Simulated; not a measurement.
**Run report: WS₂ (charge −6), single-point calculation**

WS₂ (Cmcm, 6 atoms in the cell, total charge −6), computed with DFT, PBE, dispersion d3bj, plane waves, PAW, no spin polarisation.

The structure derives from an entry of the Crystallography Open Database. Some settings of this run were made unusual or wrong on purpose. Figures and captions count atoms from 1; the log counts them from 0 in places.

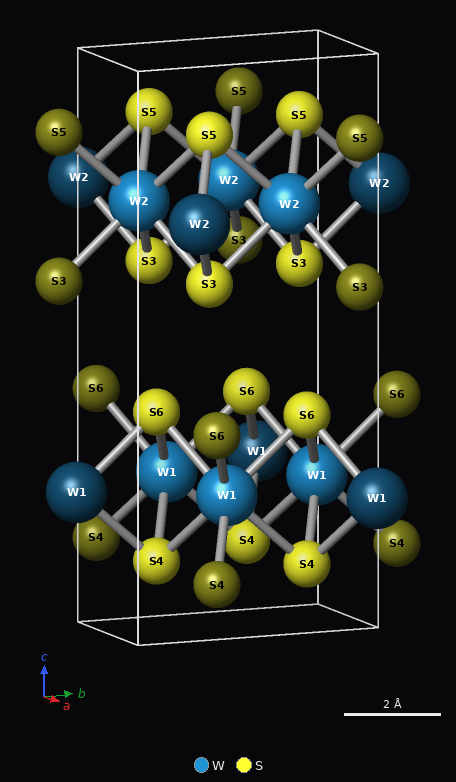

Fig. 1: The input geometry (ball-and-stick view of the cell 2 times as large as that of the calculation, set on its symmetry axes, seen slightly off an axis; neighbours outside the cell are drawn fainter; atoms are numbered from 1 in the order of the input). An atom can appear more than once, as a periodic image. Near neighbours in the periodic cell (some may lie outside the picture): W has 6 S at 2.41 Å; S has 3 W at 2.41 Å.

## Input
```yaml
crystal:
  lattice:
    - [3.154206188, 0.0, 0.0]
    - [-1.577103094, 2.7316226876, 0.0]
    - [0.0, 0.0, 12.1399089379]
  atoms:
    - { symbol: W, position: [0.3699416103, 0.7398832207, 0.25] }
    - { symbol: W, position: [0.6300583897, 0.2601167793, 0.75] }
    - { symbol: S, position: [0.2971591007, 0.5943182015, 0.6202874187] }
    - { symbol: S, position: [0.7028408993, 0.4056817985, 0.1202874187] }
    - { symbol: S, position: [0.2971591007, 0.5943182015, 0.8797125813] }
    - { symbol: S, position: [0.7028408993, 0.4056817985, 0.3797125813] }
basis:
  ecutwfc: 420
kpoints:
  mp_grid: { grid: [12, 12, 4] }
hamiltonian:
  xc: pbe
  dispersion: d3bj
scf:
  occupations: { method: gaussian, width: 0.05 }
  max_iter: 100
output:
  forces: true
  eigenvalues: true
  stress: true
total_charge: -6
```

Run on 2 threads of Intel Xeon @ 2.50GHz (Skylake/Cascade Lake), 189 GiB of memory available, shared host.

Command:
```bash
dft run input.yaml --threads 2 --pin off --max-ram 5120MiB --backend cpu --events-out ev --progress --plain --runs-dir out
```

## Log
```
Engine: dft, x86_64-unknown-linux-gnu
Pseudopotentials: kind: paw
Pseudopotential: W, paw, valence charge 14, recommended cutoff 420 eV (normal), W.paw
Pseudopotential: S, paw, valence charge 6, recommended cutoff 420 eV (normal), S.paw
Functional definition: PBE
  parameter kappa = 0.804
  parameter beta = 0.06672455060314922
  exchange = pbe_x(kappa = kappa, mu = beta*pi^2/3)
  correlation = pbe_c(beta = beta)
Crystal: 6 atoms, lattice volume = 104.599 Å³
Basis set: ecut = 420 eV, 2033 PW (Γ), exchange–correlation on 48×48×180 points (8 copies of the dense FFT grid, shifted against one another)
Bands: 35, of which v1, the nominal top of the filled ones, is band 29 counted from 1 (28 counted from 0)
Symmetry: 8 space group operations
Space group: Cmcm (ITA 63), of the structure as read, at distance tolerance 4.7e-5 Å
k-points: 129 of 576
Non-local potential: W, projectors of the file, l = 0: 3, l = 1: 2, l = 2: 2, l = 3: 1
Non-local potential: S, projectors of the file, l = 0: 2, l = 1: 2, l = 2: 2
PAW form: soft (Blöchl's): semilocal exchange-correlation on the pseudo side does not see the compensation charge
PAW one-centre angular grid: W, 590 points (default); XC on 64 Gauss nodes
PAW one-centre angular grid: S, 110 points (default); XC on 64 Gauss nodes
Initial density: superposition of atomic densities (neutral atoms scaled as one to the charged cell's electrons: chi_scale 0, normalization atom), corrected by the library's trained network
Initial wavefunctions: pseudopotential atomic-orbital guess
Functional: x = pbe(κ = 0.804, μ = 0.2195149727645171), c = pbe(β = 0.06672455060314922)
SCF iter   1: F=—  HF=-24359.933859 eV  |F-HF|=—  |Δ(HF+E_count)|=         —  Δρ=2.56e-1  dr2=3.56e2  ethr=1.77e-3  ⟨swp⟩=7.5  Hψ=21717  notcnv=0  defer=2
preconditioner: auto → LDOS  [metal: Δε(μ)=0.008 eV  Ē_g=10.781 eV  σ=0.050 eV  W_gap=0.09  n_scr=26 (ndim 8)  ℏωp=23.5 eV  f_vac=0.010  D(μ)=3.21/eV (n_scr^D=14)  β→1.0]
SCF iter   2: F=—  HF=-24339.424279 eV  |F-HF|=—  |Δ(HF+E_count)|=    2.05e1  Δρ=3.03e-1  dr2=2.49e2  ethr=1.77e-3  ⟨swp⟩=9.3  Hψ=31770  notcnv=0  defer=139
SCF iter   3: F=—  HF=-24300.540950 eV  |F-HF|=—  |Δ(HF+E_count)|=    3.89e1  Δρ=3.81e-2  dr2=3.47e0  ethr=1.77e-3  ⟨swp⟩=6.8  Hψ=16290  notcnv=0  defer=134
SCF iter   4: F=—  HF=-24300.122635 eV  |F-HF|=—  |Δ(HF+E_count)|=   4.18e-1  Δρ=1.15e-2  dr2=4.01e-1  ethr=1.77e-3  ⟨swp⟩=5.5  Hψ=11141  notcnv=0  defer=124
SCF iter   5: F=—  HF=-24300.078411 eV  |F-HF|=—  |Δ(HF+E_count)|=   4.42e-2  Δρ=3.43e-3  dr2=1.80e-2  ethr=6.91e-4  ⟨swp⟩=3.1  Hψ=6831  notcnv=0  defer=124
SCF iter   6: F=—  HF=-24300.082730 eV  |F-HF|=—  |Δ(HF+E_count)|=   4.32e-3  Δρ=1.04e-3  dr2=1.05e-3  ethr=3.10e-5  ⟨swp⟩=2.5  Hψ=7072  notcnv=0  defer=120
SCF iter   7: F=—  HF=-24300.082803 eV  |F-HF|=—  |Δ(HF+E_count)|=   7.24e-5  Δρ=3.35e-4  dr2=1.49e-4  ethr=1.82e-6  ⟨swp⟩=2.9  Hψ=7821  notcnv=0  defer=119
SCF iter   8: F=—  HF=-24300.082800 eV  |F-HF|=—  |Δ(HF+E_count)|=   2.46e-6  Δρ=4.01e-5  dr2=1.85e-6  ethr=2.56e-7  ⟨swp⟩=2.6  Hψ=7525  notcnv=0  defer=118
SCF iter   9: F=—  HF=-24300.082845 eV  |F-HF|=—  |Δ(HF+E_count)|=   4.48e-5  Δρ=8.59e-6  dr2=7.98e-8  ethr=1.72e-10  ⟨swp⟩=12.1  Hψ=30653  notcnv=0
SCF iter  10: F=-24300.082845 eV  HF=-24300.082845 eV  |F-HF|=8.77e-10  |Δ(HF+E_count)|=   1.08e-8  Δρ=2.35e-6  dr2=4.13e-9  ethr=1.38e-10  ⟨swp⟩=2.1  Hψ=15882  notcnv=0
SCF 1 converged in 10 iterations: F = -24300.082845 eV  dr2 = 4.13e-9
  greatest PAW one-centre occupation: 0.999 electrons in one spin orbital (limit 2), on the W atom at site 1 (counted from 0), in its partial waves of l = 0
```

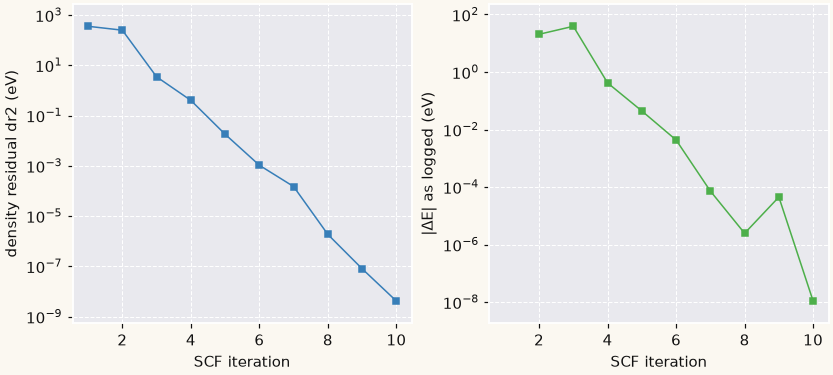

Fig. 2: Convergence of the self-consistent field: density residual dr2 and size of the energy change against the SCF iteration. The residual falls at every step.

```
SCF converged after 10 iterations
Free energy (F): -24300.082845 eV
Harris-Foulkes:  -24300.082845 eV  (|F-HF|=8.77e-10)
Internal energy: -24300.073094 eV  (E = F + TS)
E sigma→0 (E₀):  -24300.077970 eV
Entropy (-TS):   -0.009751 eV (-1.625 meV/atom)
Fermi energy:    14.877601 eV
--- Per-component energies (eV) ---
  E_band       = -240.496694
  E_kinetic    = 1481.381137
  E_local      = -3410.990885  (includes V_loc(G=0)·N_el)
  E_nonlocal   = 134.946697
  E_hartree    = 1381.755726
  E_xc         = -998.581896
  E_vxc        = -926.824077  (∫ρ·V_xc dr)
  E_paw        = -19537.789402  (= ΣΔE_a)
  E_vpaw       = -282.521989  (= ΣTr[D̂ρ^β])
  E_aug_tail   = -0.000138  (compensation charges beyond the density's cutoff)
  E_ewald      = -3348.182938
  E_disp       = -2.611394  (pairwise vdW)
  E_smearing   = -0.009751  (= −TS)
  E_closure    = 0.000000  (closes the sum)
  E_deformation_potential = -108.879055  (in the stress; not in F)
  Σ components = -24300.082845   (vs F -24300.082845, Δ=0.00e0)
--- Forces (eV/Å), atoms counted from 1 ---
  atom   1  W     -0.00000000     0.05780793    -0.00000000
  atom   2  W      0.00000000    -0.05780793     0.00000000
  atom   3  S      0.00000000     0.09513498    -2.47817555
  atom   4  S      0.00000000    -0.09513498    -2.47817555
  atom   5  S     -0.00000000     0.09513498     2.47817555
  atom   6  S     -0.00000000    -0.09513498     2.47817555
  max |Σ_I F_I| component: 4.44e-16 eV/Å
--- Stress (GPa, compression-positive) ---
       -3.729921       0.000000      -0.000000
        0.000000      -5.016443       0.000000
       -0.000000       0.000000       9.536170
  P = ⅓ Tr σ = 0.2633 GPa (2.633 kbar)
--- Band table (eV; the first three rows and the last of 129) ---
  k-point 0: bands = ["-60.2355", "-60.2355", "-24.9319", "-24.9317", "-24.5461", "-24.5461", "-24.5431", "-24.5431", "-3.8908", "-3.5047", "-2.5058", "-1.8124", "3.8886", "5.5096", "7.2954", "8.9937", "9.0334", "9.0373", "9.0549", "10.0717", "10.1129", "10.1445", "10.2172", "10.3798", "10.9540", "12.5235", "14.5489", "14.6043", "14.6044", "14.6880", "14.7041", "14.7389", "14.7924", "14.9660", "16.5348"]
  k-point 1: bands = ["-60.2355", "-60.2355", "-24.9319", "-24.9318", "-24.5461", "-24.5461", "-24.5431", "-24.5431", "-3.8493", "-3.5854", "-2.3842", "-1.9035", "4.0599", "5.1343", "7.7689", "9.0019", "9.0340", "9.0367", "9.0451", "9.6635", "10.0935", "10.1178", "10.1425", "10.1962", "11.5225", "12.4189", "14.5522", "14.5934", "14.6196", "14.7124", "14.7205", "14.7328", "14.7851", "14.9272", "16.5639"]
  k-point 2: bands = ["-60.2355", "-60.2355", "-24.9318", "-24.9318", "-24.5461", "-24.5461", "-24.5431", "-24.5431", "-3.7344", "-3.7344", "-2.1311", "-2.1311", "4.5230", "4.5230", "8.6820", "8.6820", "9.0227", "9.0227", "9.0357", "9.0357", "10.1299", "10.1299", "10.1453", "10.1453", "12.0888", "12.0888", "14.5697", "14.5697", "14.6613", "14.6613", "14.7564", "14.7564", "14.8323", "14.8323", "16.6423"]
  k-point 128: bands = ["-60.2138", "-60.2138", "-24.8890", "-24.8890", "-24.8481", "-24.8481", "-24.7261", "-24.7261", "-1.4407", "-1.4407", "-1.1353", "-1.1353", "5.3300", "5.3300", "5.8092", "5.8092", "6.8356", "6.8356", "7.5780", "7.5780", "8.0176", "8.0176", "9.0422", "9.0422", "11.3533", "11.3533", "14.0281", "14.0281", "15.1341", "15.1341", "16.0726", "16.0726", "16.9303", "16.9303", "18.0448"]
```

## Outcome

| quantity | value |
| --- | --- |
| outcome | converged |
| space group (tolerance 0.01 Å) | Cmcm (63) |
| electrons treated | 58 |
| free energy | −24300.0828 eV |
| Fermi energy | 14.878 eV |
| gap on the k-point mesh | none (metallic) |
| pressure | 0.26 GPa |
| largest force (length of the vector) | 2.480 eV/Å |
| wall time | 41 s (CPU time 79 s) |
| peak memory | 0.63 GiB |

A setting was made wrong on purpose: a charge that the system can't hold (`total_charge`). The cell cannot bind or give up so many electrons; the background charge dominates. The run converged all the same; its numbers are those of the faulty input and shouldn't be used. The cell is charged and computed with a neutralising background, so its energy and pressure depend on the cell and aren't those of a real crystal.
